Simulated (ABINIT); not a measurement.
# BeTe (F-43m): G0W0 with and without spin-orbit coupling

Wanted: the effect of spin-orbit coupling on the quasiparticle gap of BeTe (F-43m).

Method: PBE and many-body steps on it, plane waves, in ABINIT 10.8.3.

**What was measured.**

- Gap 2.8 eV: absolute (indirect, Gamma to X) gap, second literature value; film (quoted from earlier experiment) (quoted in “The band structure of BeTe - a combined experimental and theoretical study”, 1997, arxiv:cond-mat/9712266).

- Gap 2.7 eV: absolute (indirect, Gamma to X) gap; bulk crystal (quoted from earlier experiment) (quoted in “The band structure of BeTe - a combined experimental and theoretical study”, 1997, arxiv:cond-mat/9712266).

**1. Starting point**

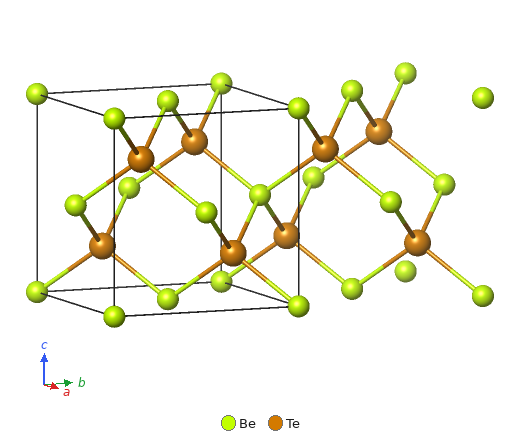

The cell as given, slightly off an axis (beryllium green, tellurium orange). 1×2×1 cells are drawn. This picture shows the conventional cell, with its axes. Bonds to atoms that aren't drawn are left out. Some periodic images of atoms are drawn too.

The cell and positions are those that the Materials Project relaxed with its own functionals (PBE, PBE+U or r2SCAN), kept fixed. Spin-orbit coupling is left out unless a step names it.

**2. Empty states on the mesh, 4×4×4 mesh, 106 bands**

This step: ABINIT 10.8.3; DFT, PBE, plane waves, norm-conserving pseudopotentials.

The sums over transitions need many empty states on a uniform mesh; this step solves for them.

Contents of run.abi:

```
acell 3*1.0 Angstrom
rprim 
  -0.000000000000 2.831458787600 2.831458787600
  2.831458787600 0.000000000000 2.831458787600
  2.831458787600 2.831458787600 0.000000000000
ntypat 2
znucl 4 52
natom 2
typat 1 2
xred 
  0.000000000000 0.000000000000 0.000000000000
  0.750000000000 0.750000000000 0.750000000000
pp_dirpath "pseudos"
pseudos "Be.upf, Te.upf"
ecut 38
ngkpt 4 4 4
nshiftk 1
shiftk 0 0 0
kptopt 1
chksymbreak 0
irdden 1
istwfk *1
nband 106
prtvol 0
optdriver 6
gwr_task "HDIAGO"
paral_kgb 0
occopt 1
indata_prefix "in"
outdata_prefix "out"
tmpdata_prefix "tmp"
```

The run is started by

```sh
$ OMP_NUM_THREADS=1 mpirun -n 8 abinit run.abi > log
```

Output:

```text
.Version 10.8.3 of ABINIT. v10.8.2 released Aug 2026.

 Symmetries : space group F-4 3 m (#216); Bravais cF (face-center cubic)
[... echo of the input left out ...]
== DATASET  1 ==================================================================
-   mpi_nproc: 8, omp_nthreads: 1 (-1 if OMP is not activated)

--- !DatasetInfo
iteration_state: {dtset: 1, }
dimensions: {natom: 2, nkpt: 8, mband: 106, nsppol: 1, nspinor: 1, nspden: 1, mpw: 3479, }
cutoff_energies: {ecut:  38.0, pawecutdg:  -1.0, }
[...]
Indirect band gap semiconductor
 Fundamental gap:     2.028 (eV)
   VBM:     3.976 (eV) at k: [ 0.0000E+00,  0.0000E+00,  0.0000E+00]
   CBM:     6.004 (eV) at k: [ 5.0000E-01,  5.0000E-01,  0.0000E+00]
 Direct gap:         3.658 (eV) at k: [ 0.0000E+00,  0.0000E+00,  0.0000E+00]

== END DATASET(S) ==============================================================
================================================================================

 -outvars: echo values of variables after computation  --------
           etotal      0.0000000000E+00
            nband         106
             nkpt           8
          spgroup         216
 [... the other variables as echoed above ...]

 Calculation completed.
```

Elapsed: 35 s, on 8 MPI ranks of Arm Neoverse V1, shared host; peak memory 5.5 GiB.

This step gave:

```yaml
gap: 2.028 eV
k_of_the_valence_top: 0, 0, 0
k_of_the_conduction_bottom: 0.5, 0.5, 0
least_direct_gap: 3.658 eV
k_points_computed: 8
lowest_point_of_the_top_converged_band_above_the_valence_top: 79.9339 eV
```

On this mesh the gap is 2.028 eV.

The density comes from a self-consistent run that is not shown.

**3. Screening, 4×4×4 mesh, 98 bands, screening to 149.7 eV**

The RPA dielectric matrix is built and inverted for each q.

This step: RPA screening on PBE, plane waves, norm-conserving pseudopotentials.

run.abi, as its differences from that of step 2:

```diff
@@ -20,10 +20,11 @@
 chksymbreak 0
-irdden 1
 istwfk *1
-nband 106
-prtvol 0
-optdriver 6
-gwr_task "HDIAGO"
-paral_kgb 0
 occopt 1
+irdwfk 1
+optdriver 3
+nband 98
+ecuteps 5.5
+inclvkb 0
+awtr 1
+symchi 1
 indata_prefix "in"
```

Output:

```text
.Version 10.8.3 of ABINIT. v10.8.2 released Aug 2026.

 Symmetries : space group F-4 3 m (#216); Bravais cF (face-center cubic)
[... echo of the input left out ...]
== DATASET  1 ==================================================================
-   mpi_nproc: 8, omp_nthreads: 1 (-1 if OMP is not activated)

--- !DatasetInfo
iteration_state: {dtset: 1, }
dimensions: {natom: 2, nkpt: 8, mband: 98, nsppol: 1, nspinor: 1, nspden: 1, mpw: 3479, }
cutoff_energies: {ecut:  38.0, pawecutdg:  -1.0, }
electrons: {nelect:   2.00000000E+01, charge:   0.00000000E+00, occopt:   1.00000000E+00, tsmear:   1.00000000E-02, }

 SCREENING: Calculation of the susceptibility and dielectric matrices

 Based on a program developped by R.W. Godby, V. Olevano, G. Onida, and L. Reining.
 Incorporated in ABINIT by V. Olevano, G.-M. Rignanese, and M. Torrent.
.Using double precision arithmetic ; gwpc =  8

[... cell and pseudopotentials left out ...]
--------------------------------------------------------------------------------

 ==== K-mesh for the wavefunctions ====
 Number of points in the irreducible wedge :     8
[... list of points left out ...]
 Together with 24 symmetry operations and time-reversal symmetry
 yields    64 points in the full Brillouin Zone.

 ==== Q-mesh for the screening function ====
 Number of points in the irreducible wedge :     8
[... list of points left out ...]
 Together with 24 symmetry operations and time-reversal symmetry
 yields    64 points in the full Brillouin Zone.

 setmesh: FFT mesh size selected  =    30x   30x   30
          total number of points  =        27000

 vcoul_init : cutoff-mode = AUXILIARY_FUNCTION
 q-points for optical limit:   1
     1)      0.000010    0.000020    0.000030

- screening: taking advantage of time-reversal symmetry
- Maximum band index for partially occupied states nbvw = 10
- Remaining bands to be divided among processors   nbcw = 88
- Number of bands treated by each node ~11

 Number of electrons calculated from density =   20.0000; Expected =   20.0000
 average of density, n =  0.065279
 r_s =    1.5407
 omega_plasma =   24.6457 [eV]

 calculating chi0 at frequencies [eV] :
  1    0.000000E+00    0.000000E+00
  2    0.000000E+00    2.464574E+01

--------------------------------------------------------------------------------
  q-point number  1        q = ( 0.000000, 0.000000, 0.000000) [r.l.u.]
--------------------------------------------------------------------------------
[... chi0 elements left out ...]
 For q-point:  0.000010 0.000020 0.000030
  dielectric constant =   7.6776
  dielectric constant without local fields =   8.7268

  Average fulfillment of the sum rule on Im[epsilon] for q-point    1 :     79.72  [%]
[... wings left out ...]
  q-point number  2        q = ( 0.250000, 0.000000, 0.000000) [r.l.u.]
--------------------------------------------------------------------------------
[... chi0 elements left out ...]
  Average fulfillment of the sum rule on Im[epsilon] for q-point    2 :     99.97  [%]

 [... 6 further q-points ...]
```

It took 12 s on 8 MPI ranks; peak memory 1.2 GiB.

Numbers from this step:

```yaml
eps_infinity_with_local_fields_on_this_mesh_along_the_program_s_q_direction: 7.678
the_same_without_local_fields: 8.727
plasma_frequency: 24.65 eV
plane_waves_in_the_screening_matrix: 169
```

Local fields lower ε∞ by 12 %. On a Γ-centred mesh this coarse the value itself is usually too large, while a short band sum pulls it down.

**4. Scalar-relativistic**

The self-energy is evaluated for the states that the input lists, and the levels follow from it, in one-shot runs by the linearised quasiparticle equation.

This step: G0W0 on PBE, plane waves, norm-conserving pseudopotentials.

run.abi, as its differences from that of step 3:

```diff
@@ -23,8 +23,17 @@
 irdwfk 1
-optdriver 3
+optdriver 4
 nband 98
+gwcalctyp 0
+ecutsigx 38
+symsigma 1
+nkptgw 2
+kptgw 
+  0.0000000000 0.0000000000 0.0000000000
+  0.5000000000 0.5000000000 0.0000000000
+bdgw 
+  8 13
+  9 12
 ecuteps 5.5
-inclvkb 0
-awtr 1
-symchi 1
+irdscr 1
+ppmodel 1
 indata_prefix "in"
```

Output:

```text
.Version 10.8.3 of ABINIT. v10.8.2 released Aug 2026.

 Symmetries : space group F-4 3 m (#216); Bravais cF (face-center cubic)
[... echo of the input left out ...]
== DATASET  1 ==================================================================
-   mpi_nproc: 8, omp_nthreads: 1 (-1 if OMP is not activated)

--- !DatasetInfo
iteration_state: {dtset: 1, }
dimensions: {natom: 2, nkpt: 8, mband: 98, nsppol: 1, nspinor: 1, nspden: 1, mpw: 3479, }
cutoff_energies: {ecut:  38.0, pawecutdg:  -1.0, }
electrons: {nelect:   2.00000000E+01, charge:   0.00000000E+00, occopt:   1.00000000E+00, tsmear:   1.00000000E-02, }

 SIGMA: Calculation of the GW corrections

 Based on a program developped by R.W. Godby, V. Olevano, G. Onida, and L. Reining.
 Incorporated in ABINIT by V. Olevano, G.-M. Rignanese, and M. Torrent.
.Using double precision arithmetic ; gwpc =  8

[... cell and pseudopotentials left out ...]
--------------------------------------------------------------------------------

 ==== K-mesh for the wavefunctions ====
 Number of points in the irreducible wedge :     8
[... list of points left out ...]
 Together with 24 symmetry operations and time-reversal symmetry
 yields    64 points in the full Brillouin Zone.

 ==== Q-mesh for screening function ====
 Number of points in the irreducible wedge :     8
[... list of points left out ...]
 Together with 24 symmetry operations and time-reversal symmetry
 yields    64 points in the full Brillouin Zone.

 vcoul_init : cutoff-mode = AUXILIARY_FUNCTION
 q-points for optical limit:   1
     1)      0.000010    0.000020    0.000030
 setmesh: FFT mesh size selected  =    45x   45x   45
          total number of points  =        91125

 Number of electrons calculated from density =   20.0000; Expected =   20.0000
 average of density, n =  0.065279
 r_s =    1.5407
 omega_plasma =   24.6457 [eV]

 === KS Band Gaps ===
  >>>> For spin  1
   Minimum direct gap =   3.6577 [eV], located at k-point      :   0.0000  0.0000  0.0000
   Fundamental gap    =   2.0277 [eV], Top of valence bands at :   0.0000  0.0000  0.0000
                                       Bottom of conduction at :   0.5000  0.5000  0.0000
 SIGMA fundamental parameters:
 PLASMON POLE MODEL  1
 number of plane-waves for SigmaX                 3479
 number of plane-waves for SigmaC and W            169
 number of plane-waves for wavefunctions          3479
 number of bands                                    98
 number of independent spin polarizations            1
 number of spinorial components                      1
 number of k-points in IBZ                           8
 number of q-points in IBZ                           8
 number of symmetry operations                      24
 number of k-points in BZ                           64
 number of q-points in BZ                           64
 number of frequencies for dSigma/dE                 9
 frequency step for dSigma/dE [eV]                0.25
 number of omega for Sigma on real axis              0
 max omega for Sigma on real axis  [eV]           0.00
 zcut for avoiding poles [eV]                     0.10

 EPSILON^-1 parameters (SCR file):
 dimension of the eps^-1 matrix on file            169
 dimension of the eps^-1 matrix used               169
 number of plane-waves for wavefunctions          3479
 number of bands                                    98
 number of q-points in IBZ                           8
 number of frequencies                               2
 number of real frequencies                          1
 number of imag frequencies                          1

 matrix elements of self-energy operator (all in [eV])

 Perturbative Calculation

--- !SelfEnergy_ee
iteration_state: {dtset: 1, }
kpoint     : [   0.000,    0.000,    0.000, ]
spin       : 1
KS_gap     :    3.658
QP_gap     :    5.291
Delta_QP_KS:    1.633
data: !SigmaeeData |
     Band     E0 <VxcDFT>   SigX SigC(E0)      Z dSigC/dE  Sig(E)    E-E0       E
        8   3.976 -12.500 -15.274   1.308   0.798  -0.253 -13.670  -1.170   2.806
        9   3.976 -12.500 -15.274   1.308   0.798  -0.253 -13.670  -1.170   2.806
       10   3.976 -12.500 -15.274   1.308   0.798  -0.253 -13.670  -1.170   2.806
       11   7.634 -10.184  -5.535  -4.067   0.797  -0.254  -9.720   0.464   8.097
       12   7.634 -10.184  -5.535  -4.067   0.797  -0.254  -9.720   0.464   8.097
       13   7.634 -10.184  -5.535  -4.067   0.797  -0.254  -9.720   0.464   8.097

--- !SelfEnergy_ee
iteration_state: {dtset: 1, }
kpoint     : [   0.500,    0.500,    0.000, ]
spin       : 1
KS_gap     :    4.602
QP_gap     :    5.971
Delta_QP_KS:    1.369
data: !SigmaeeData |
     Band     E0 <VxcDFT>   SigX SigC(E0)      Z dSigC/dE  Sig(E)    E-E0       E
        9   1.402 -11.287 -14.730   1.923   0.784  -0.275 -12.478  -1.192   0.210
       10   1.402 -11.287 -14.730   1.923   0.784  -0.275 -12.478  -1.192   0.210
       11   6.004  -8.738  -4.785  -3.735   0.811  -0.233  -8.561   0.177   6.181
       12   6.690  -9.543  -5.374  -3.768   0.805  -0.242  -9.220   0.323   7.013

== END DATASET(S) ==============================================================
================================================================================

 -outvars: echo values of variables after computation  --------
           etotal      0.0000000000E+00
            nband          98
             nkpt           8
          spgroup         216
 [... the other variables as echoed above ...]

 Calculation completed.
```

Run time: 4.8 s. Hardware: 8 MPI ranks; peak memory 1.1 GiB.

Numbers from this step:

| Property | Result |
| --- | --- |
| G0W0 gap on the points computed | 3.375 eV |
| starting gap on the mesh | 2.028 eV |
| k of the valence top | 0, 0, 0 |
| k of the conduction bottom | 0.5, 0.5, 0 |
| Z at the valence top | 0.798 |
| Z at the conduction bottom | 0.811 |
| least direct G0W0 gap on the computed points | 5.291 eV |

The gap on the mesh goes from 2.03 eV to 3.38 eV, a correction of +1.35 eV.

**5. Empty states on the mesh, 4×4×4 mesh, 204 bands**

This step: DFT, PBE with spin-orbit coupling, plane waves, norm-conserving pseudopotentials.

run.abi, as its differences from that of step 4:

```diff
@@ -15,2 +15,3 @@
 ecut 38
+nspinor 2
 ngkpt 4 4 4
@@ -20,20 +21,10 @@
 chksymbreak 0
+irdden 1
 istwfk *1
+nband 204
+prtvol 0
+optdriver 6
+gwr_task "HDIAGO"
+paral_kgb 0
 occopt 1
-irdwfk 1
-optdriver 4
-nband 98
-gwcalctyp 0
-ecutsigx 38
-symsigma 1
-nkptgw 2
-kptgw 
-  0.0000000000 0.0000000000 0.0000000000
-  0.5000000000 0.5000000000 0.0000000000
-bdgw 
-  8 13
-  9 12
-ecuteps 5.5
-irdscr 1
-ppmodel 1
 indata_prefix "in"
```

Output:

```text
[banner, memory and clock lines left out]
.Version 10.8.3 of ABINIT. v10.8.2 released Aug 2026.

 Symmetries : space group F-4 3 m (#216); Bravais cF (face-center cubic)
[... echo of the input left out ...]
== DATASET  1 ==================================================================
-   mpi_nproc: 8, omp_nthreads: 1 (-1 if OMP is not activated)

--- !DatasetInfo
iteration_state: {dtset: 1, }
dimensions: {natom: 2, nkpt: 8, mband: 204, nsppol: 1, nspinor: 2, nspden: 1, mpw: 3479, }
cutoff_energies: {ecut:  38.0, pawecutdg:  -1.0, }
[...]
Integrated=    2.0000E+01

 === KS gaps after direct diagonalization ===
 Indirect band gap semiconductor
 Fundamental gap:     1.734 (eV)
   VBM:     4.275 (eV) at k: [ 0.0000E+00,  0.0000E+00,  0.0000E+00]
   CBM:     6.009 (eV) at k: [ 5.0000E-01,  5.0000E-01,  0.0000E+00]
 Direct gap:         3.325 (eV) at k: [ 0.0000E+00,  0.0000E+00,  0.0000E+00]

== END DATASET(S) ==============================================================

 -outvars: echo values of variables after computation  --------
           etotal      0.0000000000E+00
            nband         204
             nkpt           8
          spgroup         216
 [... the other variables as echoed above ...]

 Calculation completed.
```

The job ended after 3.9 min (8 MPI ranks; peak memory 20 GiB).

Numbers from this step:

```yaml
gap: 1.734 eV
k_of_the_valence_top: 0, 0, 0
k_of_the_conduction_bottom: 0.5, 0.5, 0
least_direct_gap: 3.325 eV
k_points_computed: 8
lowest_point_of_the_top_converged_band_above_the_valence_top: 79.7323 eV
```

On this mesh the gap is 1.734 eV.

The density comes from a self-consistent run that is not shown, made with spin-orbit coupling and fully relativistic files.

**6. Screening, 4×4×4 mesh, 196 bands, screening to 149.7 eV**

This step: RPA screening on PBE with spin-orbit coupling, plane waves, norm-conserving pseudopotentials.

run.abi, as its differences from that of step 5:

```diff
@@ -21,10 +21,11 @@
 chksymbreak 0
-irdden 1
 istwfk *1
-nband 204
-prtvol 0
-optdriver 6
-gwr_task "HDIAGO"
-paral_kgb 0
 occopt 1
+irdwfk 1
+optdriver 3
+nband 196
+ecuteps 5.5
+inclvkb 0
+awtr 1
+symchi 1
 indata_prefix "in"
```

Output:

```text
.Version 10.8.3 of ABINIT. v10.8.2 released Aug 2026.

 Symmetries : space group F-4 3 m (#216); Bravais cF (face-center cubic)
[... echo of the input left out ...]
== DATASET  1 ==================================================================
-   mpi_nproc: 8, omp_nthreads: 1 (-1 if OMP is not activated)

--- !DatasetInfo
iteration_state: {dtset: 1, }
dimensions: {natom: 2, nkpt: 8, mband: 196, nsppol: 1, nspinor: 2, nspden: 1, mpw: 3479, }
cutoff_energies: {ecut:  38.0, pawecutdg:  -1.0, }
electrons: {nelect:   2.00000000E+01, charge:   0.00000000E+00, occopt:   1.00000000E+00, tsmear:   1.00000000E-02, }

 SCREENING: Calculation of the susceptibility and dielectric matrices

 Based on a program developped by R.W. Godby, V. Olevano, G. Onida, and L. Reining.
 Incorporated in ABINIT by V. Olevano, G.-M. Rignanese, and M. Torrent.
.Using double precision arithmetic ; gwpc =  8

[... cell and pseudopotentials left out ...]
--------------------------------------------------------------------------------

 ==== K-mesh for the wavefunctions ====
 Number of points in the irreducible wedge :     8
[... list of points left out ...]
 Together with 24 symmetry operations and time-reversal symmetry
 yields    64 points in the full Brillouin Zone.

 ==== Q-mesh for the screening function ====
 Number of points in the irreducible wedge :     8
[... list of points left out ...]
 Together with 24 symmetry operations and time-reversal symmetry
 yields    64 points in the full Brillouin Zone.

 setmesh: FFT mesh size selected  =    30x   30x   30
          total number of points  =        27000

 vcoul_init : cutoff-mode = AUXILIARY_FUNCTION
 q-points for optical limit:   1
     1)      0.000010    0.000020    0.000030

- screening: taking advantage of time-reversal symmetry
- Maximum band index for partially occupied states nbvw = 20
- Remaining bands to be divided among processors   nbcw = 176
- Number of bands treated by each node ~22

 Number of electrons calculated from density =   20.0000; Expected =   20.0000
 average of density, n =  0.065279
 r_s =    1.5407
 omega_plasma =   24.6457 [eV]

 calculating chi0 at frequencies [eV] :
  1    0.000000E+00    0.000000E+00
  2    0.000000E+00    2.464574E+01

--------------------------------------------------------------------------------
  q-point number  1        q = ( 0.000000, 0.000000, 0.000000) [r.l.u.]
--------------------------------------------------------------------------------
[... chi0 elements left out ...]
 For q-point:  0.000010 0.000020 0.000030
  dielectric constant =   7.7448
  dielectric constant without local fields =   8.7954

  Average fulfillment of the sum rule on Im[epsilon] for q-point    1 :     79.94  [%]
[... wings left out ...]
  q-point number  2        q = ( 0.250000, 0.000000, 0.000000) [r.l.u.]
--------------------------------------------------------------------------------
[... chi0 elements left out ...]
  Average fulfillment of the sum rule on Im[epsilon] for q-point    2 :    100.41  [%]

 [... 6 further q-points ...]
```

Wall time 97 s (8 MPI ranks); peak memory 3.1 GiB; 13 min of CPU time.

This step gave:

* ε∞ with local fields, on this mesh, along the program's q direction: 7.745
* the same without local fields: 8.795
* plasma frequency: 24.65 eV
* plane waves in the screening matrix: 169

[end of part 1 of 2]

[Paths, hosts, dates, memory and timing lines, banners, echoed tables and standing remarks are left out of the program output.]

[Logs are printed without paths, hosts, clocks, repeated set-up lines and the standing remarks that a program may print on its own settings, such as how far it seeks lower states.]

[Runs of the session that timed out or met a known fault of the program may be left out.]

[Hosts, paths, dates, database ids (printed as entryN), source tags and the programs' standing remarks are cut or masked in the printed files.]

[G0W0 gaps are taken among the corrected bands and points alone; a level outside them can change the order at an edge.]

[Where the unnamed code stands beside ABINIT at settings called matched, ABINIT's density can come from a denser mesh and the files from another edition; pairs whose starting gaps differed by over 0.03 eV were left out, so agreement reads better than it is.]
